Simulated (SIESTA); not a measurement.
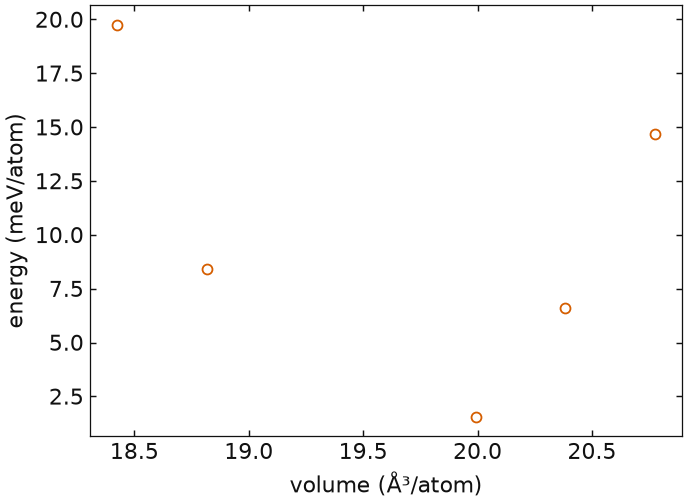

The figure shows the energy against volume for ZnS, space group P6_3mc (No. 186).

Cell as given: a = 3.812 Å, b = 3.812 Å, c = 18.690 Å, α = 90.00°, β = 90.00°, γ = 120.00°; 12 atoms.

How it was computed, with SIESTA 5.4.2: DFT in numerical atomic orbitals with pseudopotentials, no spin polarisation; energies at scaled volumes of the given cell, shape and fractions fixed, counted from the fit's minimum, third-order Birch-Murnaghan fit. Level: PBE with D3(BJ).

k mesh 6×6×1; occupations Fermi–Dirac; smearing width 0.05 eV; potentials PseudoDojo 0.4 standard, converted to PSML, two zetas on semicore shells; program settings basis DZP, mesh cutoff 800 Ry.

The points at volume 19.21 Å³/atom and 19.60 Å³/atom are left out of the plot. What values does the calculation give there?

```
volume (Å³/atom)  energy (meV/atom)
           19.21               2.08
           19.60               0.21
```

Limits of the calculation: short basis over semicore shells; valence orbitals made in semicore potential; shape and atomic fractions are frozen while scaling, which makes layered, chain and framework solids too stiff.

The PBE+D3(BJ) equation of state behind this (12 atoms in its input) took 8.4 min on one thread of AMD EPYC 9R45 (Zen 5). The host was shared with other jobs, which can slow a run.
